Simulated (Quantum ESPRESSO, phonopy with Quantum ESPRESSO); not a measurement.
# AlP (F-43m): a volume series of phonon spectra, part 6 of 8

Wanted: mode Grüneisen parameters of AlP and a free-energy fit over volumes.

What experiment has found for this phase:
- heat capacity C_P per formula unit 42 J/mol/K and bulk modulus 86 GPa near room temperature (given in “High-Throughput Prediction of Finite-Temperature Properties using the Quasi-Harmonic Approximation”, 2016, arXiv:1603.06924)

Quantum ESPRESSO 7.5; DFT PBE, scalar-relativistic, plane waves, GBRV ultrasoft pseudopotentials.

So far. Step 5 (Born charges and dielectric tensor): The Born charges sum to zero within 0.044 e; the rest is removed before use. Acoustic frequencies in this log differ from zero by the error of the sum rule, which ph.x does not impose. Step 6 (A displaced supercell): At this level the gap is 1.63 eV on the k-mesh of the self-consistent run, which can miss the band edges.

The database entry behind the starting cell differs from later determinations by our own check (0.1 to 0.3 % short, probably kX units), so it need not match the best structure at ambient conditions.

### 8. Phonons, V/V0 1

This step: DFT PBE, scalar-relativistic, plane waves, GBRV ultrasoft pseudopotentials (phonopy with Quantum ESPRESSO 4.10.0 / 7.5).

Wall time 11 min (8 threads of Arm Neoverse V2, shared host); 81 min of CPU time.

Numbers from this step:

| Property | Result |
| --- | --- |
| point group | -43m |
| highest frequency | 481.9 cm⁻¹ |
| Debye temperature from the second moment | 598 K |
| lowest frequency on the path | 0 cm⁻¹ |
| zero-point energy | 0.1104 eV/cell |
| Γ frequencies | 0, 0, 0, 427.2, 427.2, 427.2 cm⁻¹ (negative: imaginary) |

Phonopy, LO-TO term from ph.x's tensors. Phonon branches along the path, in cm⁻¹:

```
    point  branch 1  branch 2  branch 3  branch 4  branch 5  branch 6
        Γ         0         0         0       427       427       482
        X       148       148       353       391       391       398
        U       145       192       323       364       396       418
jump to K       145       192       323       364       396       418
        Γ         0         0         0       427       427       482
        L       111       111       335       387       409       409
        W       175       178       320       359       406       408
        X       148       148       353       391       391       398
```

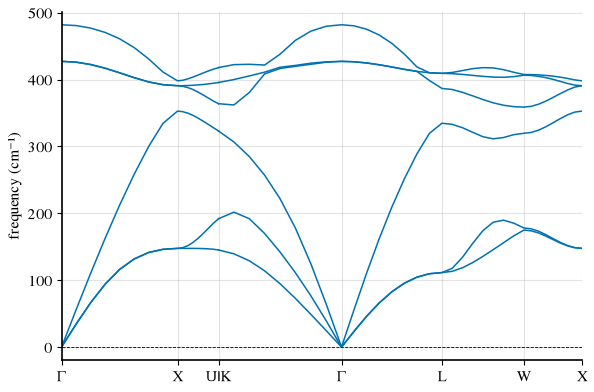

Phonon branches along the path.

Harmonic. Thermo, by row:

```csv
T (K),F_vib (meV/atom),S (J/mol-atom/K),C_V (J/mol-atom/K)
0,55.18,0,0
50,55.03,1.119,2.941
100,53.53,4.898,8.563
150,49.85,9.346,13.5
200,43.85,13.74,16.99
250,35.66,17.8,19.25
300,25.48,21.44,20.72
350,13.5,24.72,21.71
400,-0.08,27.66,22.4
450,-15.12,30.33,22.89
500,-31.48,32.76,23.26
550,-49.04,34.99,23.54
600,-67.72,37.05,23.75
650,-87.42,38.96,23.92
700,-108.1,40.74,24.06
750,-129.6,42.4,24.17
800,-152,43.96,24.26
850,-175.2,45.44,24.34
900,-199.1,46.83,24.4
950,-223.7,48.15,24.45
1000,-249,49.41,24.5
```

The modes has structure finer than the step of the table below, so its rows give means over 25 cm⁻¹, whole bins alone (the curve runs from -10 to 505 cm⁻¹). Peaks (cm⁻¹: height): Al 148.8: 0.0159, 414.5: 0.0464; P 145.6: 0.0145, 314.1: 0.0148, 414.5: 0.0448.

Phonopy on the run's constants, 17x17x17 mesh, Gaussian sigma 3.7 cm⁻¹. Table of modes by wavenumber; means over each step; values in 1/cm⁻¹/cell:

```csv
wavenumber (cm⁻¹),Al,P
25,1.5e-4,1.7e-4
50,6.8e-4,7.8e-4
75,0.00178,0.00202
100,0.00490,0.00539
125,0.0111,0.0114
150,0.0131,0.0120
175,0.00803,0.00694
200,0.00332,0.00295
225,0.00109,0.00150
250,0.00155,0.00223
275,0.00235,0.00373
300,0.00385,0.00852
325,0.00204,0.00768
350,0.00194,0.00111
375,0.0107,0.00457
400,0.0257,0.0243
425,0.0228,0.0212
450,0.00346,0.00246
475,0.00147,0.00117
```

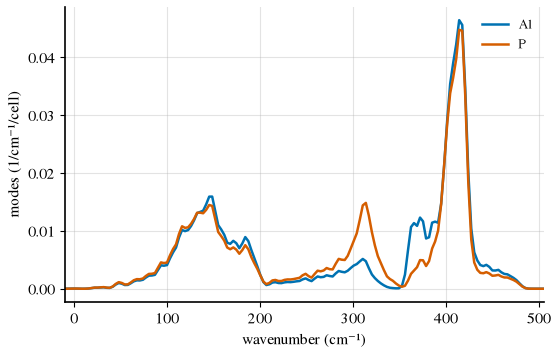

Modes against wavenumber.

No LO-TO term. Modes at Γ, with each element's share of the kinetic energy:

```
mode  frequency (cm⁻¹)  symmetry  Al %  P %
   1               0.0        T2    47   53
   2               0.0        T2    47   53
   3               0.0        T2    47   53
   4             427.2        T2    53   47
   5             427.2        T2    53   47
   6             427.2        T2    53   47
```

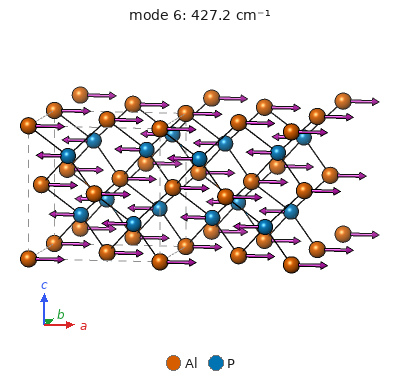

Displacement patterns of mode 6 at Γ; arrows are exaggerated. Bonds to atoms that aren't drawn are left out. 2×2×1 conventional cells are drawn. Some periodic images of atoms are drawn too.

No mode is imaginary beyond numerical noise along the path.

The time given is that of the 2 pw.x runs on displaced cells behind this step.

The supercell is 9.5 Å across at its narrowest and was not tested against a larger one: only its own wavevectors are exact, and acoustic branches between them, with the entropy at low temperature, can be off.

### 9. Self-consistent run, V/V0 1.015

A tight ground state at this cell gives the energy of this member; its pressure is the stress at this cutoff, which can carry an offset from the finite basis.

This step: DFT PBE, scalar-relativistic, plane waves, GBRV ultrasoft pseudopotentials (Quantum ESPRESSO 7.5).

System of this step: AlP. Symmetry: F-43m, No. 216, cubic system. Conventional cell: a = 5.533 Å, b = 5.533 Å, c = 5.533 Å, α = 90.00°, β = 90.00°, γ = 90.00°. Nearest to Al lie 4 P at 2.40 Å. P has 4 Al at 2.40 Å nearest. Farther neighbours are not listed.

scf.in

```
 &control
    calculation='scf',
    prefix='x',
    outdir='./tmp',
    pseudo_dir='./pseudo',
    tprnfor=.true.,
    tstress=.true.,
 /
 &system
    ibrav=0,
    nat=2,
    ntyp=2,
    ecutwfc=40.0,
    ecutrho=240.0,
    occupations='fixed',
    nbnd=6,
 /
 &electrons
    conv_thr=1.0d-12,
    mixing_beta=0.7,
    electron_maxstep=100,
 /
ATOMIC_SPECIES
 Al     26.9815  Al.upf
 P      30.9738  P.upf
CELL_PARAMETERS angstrom
     0.000000000    2.766404073    2.766404073
     2.766404073    0.000000000    2.766404073
     2.766404073    2.766404073    0.000000000
ATOMIC_POSITIONS crystal
 Al     0.000000000   0.000000000   0.000000000
 P      0.250000000   0.250000000   0.250000000
K_POINTS automatic
 8 8 8 0 0 0
```

The run is started by

```sh
$ OMP_NUM_THREADS=1 mpirun -n 8 pw.x -nk 8 -in scf.in > scf.out
```

Log:

```text
[banner, memory and clock lines left out]
Program PWSCF v.7.5

     Message from routine setup:
     using ibrav=0 with symmetry is DISCOURAGED, use correct ibrav instead

     G-vector sticks info

     bravais-lattice index     =            0
     lattice parameter (alat)  =       7.3931  a.u.
     unit-cell volume          =     285.7416 (a.u.)^3
     number of atoms/cell      =            2
     number of atomic types    =            2
     number of electrons       =         8.00
[...]
atom    2 type  2   force =    -0.00000000    0.00000000    0.00000000

     Total force =     0.000000     Total SCF correction =     0.000000

     Computing stress (Cartesian axis) and pressure

          total   stress  (Ry/bohr**3)                   (kbar)     P=      -11.87
[...]
-0.00000000  -0.00008072  -0.00000000           -0.00      -11.87       -0.00
  -0.00000000  -0.00000000  -0.00008072           -0.00       -0.00      -11.87

     XML data file, charge density, pseudopotentials, collected wavefunctions
[key lines of the parts left out:]
!    total energy              =     -22.31761594 Ry
convergence has been achieved in  10 iterations
```

Elapsed: 1.9 s, on 8 MPI ranks.

At this level the gap is 1.66 eV on the k-mesh of the self-consistent run, which can miss the band edges.

### 10. Zone-centre response

In a polar crystal the Born charges and ε∞ give the long-range dipole term that a finite supercell misses. They are those of this k-mesh and were not tested on a denser one; where the gap is small they converge slowly, and the LO modes with them.

ph.in

```
phonons
 &inputph
    prefix='x',
    outdir='./tmp',
    fildyn='x.dyn',
    tr2_ph=1.0d-18,
    epsil=.true.,
 /
0.000000000 0.000000000 0.000000000
```

scf.in is that of step 9.

The run is started by

```sh
$ OMP_NUM_THREADS=1 mpirun -n 8 ph.x -nk 8 -in ph.in > ph.out
```

Log:

```text
[banner, memory and clock lines left out]
Program PHONON v.7.5

     ./tmp/x.save/

     IMPORTANT: XC functional enforced from input :
     Exchange-correlation= PBE
                           (   1   4   3   4   0   0   0)
     Any further DFT definition will be discarded
     Please, verify this is what you really want

     G-vector sticks info

     Reading collected, re-writing distributed wavefunctions in ./tmp/

     Number and degeneracy of irreps per q-point
       N         xq(1)         xq(2)         xq(3)   N irreps
[...]
freq (    1) =      -0.122363 [THz] =      -4.081598 [cm-1]
     freq (    2) =      -0.122363 [THz] =      -4.081598 [cm-1]
     freq (    3) =      -0.122363 [THz] =      -4.081598 [cm-1]
     freq (    4) =      12.572700 [THz] =     419.380145 [cm-1]
     freq (    5) =      12.572700 [THz] =     419.380145 [cm-1]
     freq (    6) =      12.572700 [THz] =     419.380145 [cm-1]
 **************************************************************************

     Mode symmetry, T_d (-43m)  point group:

     freq (   1-   3) =         -4.1  [cm-1]   --> T_2  G_15 P_4   I+R
     freq (   4-   6) =        419.4  [cm-1]   --> T_2  G_15 P_4   I+R
```

Run time: 17 s. Hardware: 8 MPI ranks; 2.3 min of CPU time.

The Born charges sum to zero within 0.044 e; the rest is removed before use. Acoustic frequencies in this log differ from zero by the error of the sum rule, which ph.x does not impose.

### 11. Forces on a displaced cell

One atom (for the harmonic constants) or a pair of atoms (for the cubic ones) is moved by a few hundredths of an ångström; the forces on all atoms give a column of force constants. The threshold is tight because the forces are small.

System of this step: AlP. The cell holds 54 atoms: 27 Al and 27 P. Cell: a = 11.737 Å, b = 11.737 Å, c = 11.737 Å, α = 60.0°, β = 60.0°, γ = 60.0°. It derives from AlP, repeated 3×3×3.

disp-00001.in

```
 &control
    calculation='scf',
    prefix='x',
    outdir='./tmp',
    pseudo_dir='./pseudo',
    tprnfor=.true.,
    disk_io='none',
 /
 &system
    ibrav=0,
    nat=54,
    ntyp=2,
    ecutwfc=40.0,
    ecutrho=240.0,
    occupations='fixed',
    nbnd=110,
 /
 &electrons
    conv_thr=1.0d-11,
    mixing_beta=0.7,
    electron_maxstep=100,
 /
ATOMIC_SPECIES
 Al     26.9815  Al.upf
 P      30.9738  P.upf
CELL_PARAMETERS angstrom
     0.000000000    8.299212219    8.299212219
     8.299212219    0.000000000    8.299212219
     8.299212219    8.299212219    0.000000000
ATOMIC_POSITIONS crystal
 Al     0.001704033   0.000000000   0.000000000
 Al     0.333333333   0.000000000   0.000000000
 Al     0.666666667   0.000000000   0.000000000
 Al     0.000000000   0.333333333   0.000000000
 Al     0.333333333   0.333333333   0.000000000
 Al     0.666666667   0.333333333   0.000000000
 Al     0.000000000   0.666666667   0.000000000
 Al     0.333333333   0.666666667   0.000000000
 Al     0.666666667   0.666666667   0.000000000
 Al     0.000000000   0.000000000   0.333333333
 Al     0.333333333   0.000000000   0.333333333
 Al     0.666666667   0.000000000   0.333333333
 Al     0.000000000   0.333333333   0.333333333
 Al     0.333333333   0.333333333   0.333333333
 Al     0.666666667   0.333333333   0.333333333
 Al     0.000000000   0.666666667   0.333333333
 Al     0.333333333   0.666666667   0.333333333
 Al     0.666666667   0.666666667   0.333333333
 Al     0.000000000   0.000000000   0.666666667
 Al     0.333333333   0.000000000   0.666666667
 Al     0.666666667   0.000000000   0.666666667
 Al     0.000000000   0.333333333   0.666666667
 Al     0.333333333   0.333333333   0.666666667
 Al     0.666666667   0.333333333   0.666666667
 Al     0.000000000   0.666666667   0.666666667
 Al     0.333333333   0.666666667   0.666666667
 Al     0.666666667   0.666666667   0.666666667
 P      0.083333333   0.083333333   0.083333333
 P      0.416666667   0.083333333   0.083333333
 P      0.750000000   0.083333333   0.083333333
 P      0.083333333   0.416666667   0.083333333
 P      0.416666667   0.416666667   0.083333333
 P      0.750000000   0.416666667   0.083333333
 P      0.083333333   0.750000000   0.083333333
 P      0.416666667   0.750000000   0.083333333
 P      0.750000000   0.750000000   0.083333333
 P      0.083333333   0.083333333   0.416666667
 P      0.416666667   0.083333333   0.416666667
 P      0.750000000   0.083333333   0.416666667
 P      0.083333333   0.416666667   0.416666667
 P      0.416666667   0.416666667   0.416666667
 P      0.750000000   0.416666667   0.416666667
 P      0.083333333   0.750000000   0.416666667
 P      0.416666667   0.750000000   0.416666667
 P      0.750000000   0.750000000   0.416666667
 P      0.083333333   0.083333333   0.750000000
 P      0.416666667   0.083333333   0.750000000
 P      0.750000000   0.083333333   0.750000000
 P      0.083333333   0.416666667   0.750000000
 P      0.416666667   0.416666667   0.750000000
 P      0.750000000   0.416666667   0.750000000
 P      0.083333333   0.750000000   0.750000000
 P      0.416666667   0.750000000   0.750000000
 P      0.750000000   0.750000000   0.750000000
K_POINTS automatic
 2 2 2 0 0 0
```

The run is started by

```sh
$ OMP_NUM_THREADS=1 mpirun -n 4 pw.x -nk 4 -in disp-00001.in > disp-00001.out
```

Log:

```text
[banner, memory and clock lines left out]
Program PWSCF v.7.5

     Message from routine setup:
     using ibrav=0 with symmetry is DISCOURAGED, use correct ibrav instead

     G-vector sticks info

     bravais-lattice index     =            0
     lattice parameter (alat)  =      22.1794  a.u.
     unit-cell volume          =    7715.0227 (a.u.)^3
     number of atoms/cell      =           54
     number of atomic types    =            2
     number of electrons       =       216.00
[...]
atom    1 type  1   force =    -0.00020612   -0.00558033   -0.00558033
     atom    2 type  1   force =    -0.00017796    0.00039291    0.00039291
     atom    3 type  1   force =     0.00018170    0.00038756    0.00038756
[...]
atom   53 type  2   force =     0.00003261    0.00000873    0.00000873
     atom   54 type  2   force =     0.00000003   -0.00001040   -0.00001040

     Total force =     0.009594     Total SCF correction =     0.000004
     Message from routine punch:
     Nothing written, as per user request (disk_io='none')
[key lines of the parts left out:]
!    total energy              =    -602.56089808 Ry
convergence has been achieved in  16 iterations
```

Wall time 12 min (4 MPI ranks); 49 min of CPU time.

### 12. Lattice dynamics at this volume, V/V0 1.015

This step: DFT PBE, scalar-relativistic, plane waves, GBRV ultrasoft pseudopotentials (phonopy with Quantum ESPRESSO 4.10.0 / 7.5).

Wall time 12 min (8 threads); 1.6 h of CPU time.

Phonopy, LO-TO term from ph.x's tensors. Phonon branches along the path, in cm⁻¹:

```
    point  branch 1  branch 2  branch 3  branch 4  branch 5  branch 6
        Γ         0         0         0       420       420       475
        X       150       150       347       381       381       393
        U       148       193       318       357       386       409
jump to K       148       193       318       357       386       409
        Γ         0         0         0       420       420       475
        L       113       113       332       378       400       400
        W       176       180       314       353       397       398
        X       150       150       347       381       381       393
```

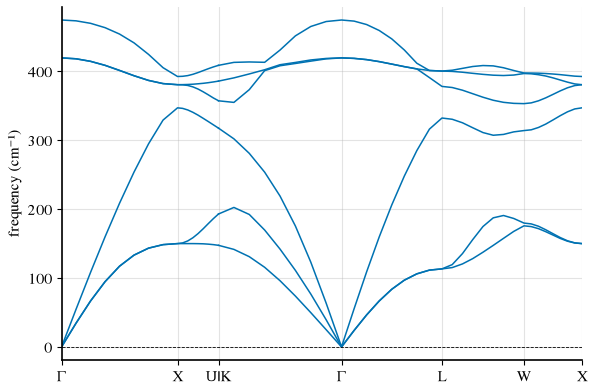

Phonon branches along the path.

No mode is imaginary beyond numerical noise along the path. The highest zone-centre mode (no LO–TO term) moved by -1.8 % for a volume change of +1.5 %.

The time given is that of the 2 pw.x runs on displaced cells behind this step.

### 13. Ground state at this cell, V/V0 0.985

A tight ground state at this cell gives the energy of this member; its pressure is the stress at this cutoff, which can carry an offset from the finite basis.

This step: DFT PBE, scalar-relativistic, plane waves, GBRV ultrasoft pseudopotentials (Quantum ESPRESSO 7.5).

System of this step: AlP. The structure is cubic, space group F-43m (No. 216). Conventional cell: a = 5.478 Å, b = 5.478 Å, c = 5.478 Å, α = 90.00°, β = 90.00°, γ = 90.00°. Al has 4 P at 2.37 Å nearest. Nearest to P lie 4 Al at 2.37 Å. Farther neighbours are not listed.

scf.in: that of step 10 with these lines changed.

```diff
@@ -26,5 +26,5 @@
 CELL_PARAMETERS angstrom
-     0.000000000    2.766404073    2.766404073
-     2.766404073    0.000000000    2.766404073
-     2.766404073    2.766404073    0.000000000
+     0.000000000    2.738875838    2.738875838
+     2.738875838    0.000000000    2.738875838
+     2.738875838    2.738875838    0.000000000
 ATOMIC_POSITIONS crystal
```

The run is started by

```sh
$ OMP_NUM_THREADS=1 mpirun -n 8 pw.x -nk 8 -in scf.in > scf.out
```

Log:

```text
[banner, memory and clock lines left out]
Program PWSCF v.7.5

     Message from routine setup:
     using ibrav=0 with symmetry is DISCOURAGED, use correct ibrav instead

     G-vector sticks info

     bravais-lattice index     =            0
     lattice parameter (alat)  =       7.3196  a.u.
     unit-cell volume          =     277.2960 (a.u.)^3
     number of atoms/cell      =            2
     number of atomic types    =            2
     number of electrons       =         8.00
[...]
atom    2 type  2   force =    -0.00000000    0.00000000    0.00000000

     Total force =     0.000000     Total SCF correction =     0.000000

     Computing stress (Cartesian axis) and pressure

          total   stress  (Ry/bohr**3)                   (kbar)     P=       12.91
[...]
0.00000000   0.00008774   0.00000000            0.00       12.91        0.00
   0.00000000   0.00000000   0.00008774            0.00        0.00       12.91

     XML data file, charge density, pseudopotentials, collected wavefunctions
[key lines of the parts left out:]
!    total energy              =     -22.31759950 Ry
convergence has been achieved in  10 iterations
```

The job ended after 1.9 s (8 MPI ranks).

The run ends at a pressure of 1.29 GPa.

### 14. Zone-centre response

In a polar crystal the Born charges and ε∞ give the long-range dipole term that a finite supercell misses. They are those of this k-mesh and were not tested on a denser one; where the gap is small they converge slowly, and the LO modes with them.

ph.in is that of step 10.

scf.in is that of step 13.

The run is started by

```sh
$ OMP_NUM_THREADS=1 mpirun -n 8 ph.x -nk 8 -in ph.in > ph.out
```

Log:

```text
[banner, memory and clock lines left out]
Program PHONON v.7.5

     ./tmp/x.save/

     IMPORTANT: XC functional enforced from input :
     Exchange-correlation= PBE
                           (   1   4   3   4   0   0   0)
     Any further DFT definition will be discarded
     Please, verify this is what you really want

     G-vector sticks info

     Reading collected, re-writing distributed wavefunctions in ./tmp/

     Number and degeneracy of irreps per q-point
       N         xq(1)         xq(2)         xq(3)   N irreps
[...]
freq (    1) =      -0.089579 [THz] =      -2.988049 [cm-1]
     freq (    2) =      -0.089579 [THz] =      -2.988049 [cm-1]
     freq (    3) =      -0.089579 [THz] =      -2.988049 [cm-1]
     freq (    4) =      13.036598 [THz] =     434.854106 [cm-1]
     freq (    5) =      13.036598 [THz] =     434.854106 [cm-1]
     freq (    6) =      13.036598 [THz] =     434.854106 [cm-1]
 **************************************************************************

     Mode symmetry, T_d (-43m)  point group:

     freq (   1-   3) =         -3.0  [cm-1]   --> T_2  G_15 P_4   I+R
     freq (   4-   6) =        434.9  [cm-1]   --> T_2  G_15 P_4   I+R
```

It took 16 s on 8 MPI ranks.

The Born charges sum to zero within 0.044 e; the rest is removed before use. Acoustic frequencies in this log differ from zero by the error of the sum rule, which ph.x does not impose.

### 15. Forces on a displaced cell

One atom (for the harmonic constants) or a pair of atoms (for the cubic ones) is moved by a few hundredths of an ångström; the forces on all atoms give a column of force constants. The threshold is tight because the forces are small.

System of this step: AlP. The cell holds 54 atoms: 27 Al and 27 P. Its edges and angles: a = 11.620 Å, b = 11.620 Å, c = 11.620 Å, α = 60.0°, β = 60.0°, γ = 60.0°. It derives from AlP, repeated 3×3×3.

disp-00001.in: that of step 11 with these lines changed.

```diff
@@ -26,7 +26,7 @@
 CELL_PARAMETERS angstrom
-     0.000000000    8.299212219    8.299212219
-     8.299212219    0.000000000    8.299212219
-     8.299212219    8.299212219    0.000000000
+     0.000000000    8.216627514    8.216627514
+     8.216627514    0.000000000    8.216627514
+     8.216627514    8.216627514    0.000000000
 ATOMIC_POSITIONS crystal
- Al     0.001704033   0.000000000   0.000000000
+ Al     0.001721161   0.000000000   0.000000000
  Al     0.333333333   0.000000000   0.000000000
```

The run is started by

```sh
$ OMP_NUM_THREADS=1 mpirun -n 4 pw.x -nk 4 -in disp-00001.in > disp-00001.out
```

Log:

```text
[banner, memory and clock lines left out]
Program PWSCF v.7.5

     Message from routine setup:
     using ibrav=0 with symmetry is DISCOURAGED, use correct ibrav instead

     G-vector sticks info

     bravais-lattice index     =            0
     lattice parameter (alat)  =      21.9587  a.u.
     unit-cell volume          =    7486.9924 (a.u.)^3
     number of atoms/cell      =           54
     number of atomic types    =            2
     number of electrons       =       216.00
[...]
atom    1 type  1   force =    -0.00022641   -0.00600853   -0.00600853
     atom    2 type  1   force =    -0.00017784    0.00040439    0.00040439
     atom    3 type  1   force =     0.00018150    0.00039889    0.00039889
[...]
atom   53 type  2   force =     0.00003340    0.00000844    0.00000844
     atom   54 type  2   force =     0.00000010   -0.00001076   -0.00001076

     Total force =     0.010398     Total SCF correction =     0.000002
     Message from routine punch:
     Nothing written, as per user request (disk_io='none')
[key lines of the parts left out:]
!    total energy              =    -602.55997434 Ry
convergence has been achieved in  17 iterations
```

Run time: 11 min. Hardware: 4 MPI ranks; 43 min of CPU time.

(Continued in part 7 of 8.)

[Logs are printed without paths, hosts, clocks, repeated set-up lines and the standing remarks that a program may print on its own settings, such as how far it seeks lower states.]

[Hosts, paths, dates, database ids (printed as entryN), source tags and the programs' standing remarks are cut or masked in the printed files.]

[A step with changed settings may run another functional than the one named; its input shows which.]

[Of the runs on displaced cells, only some may be shown.]
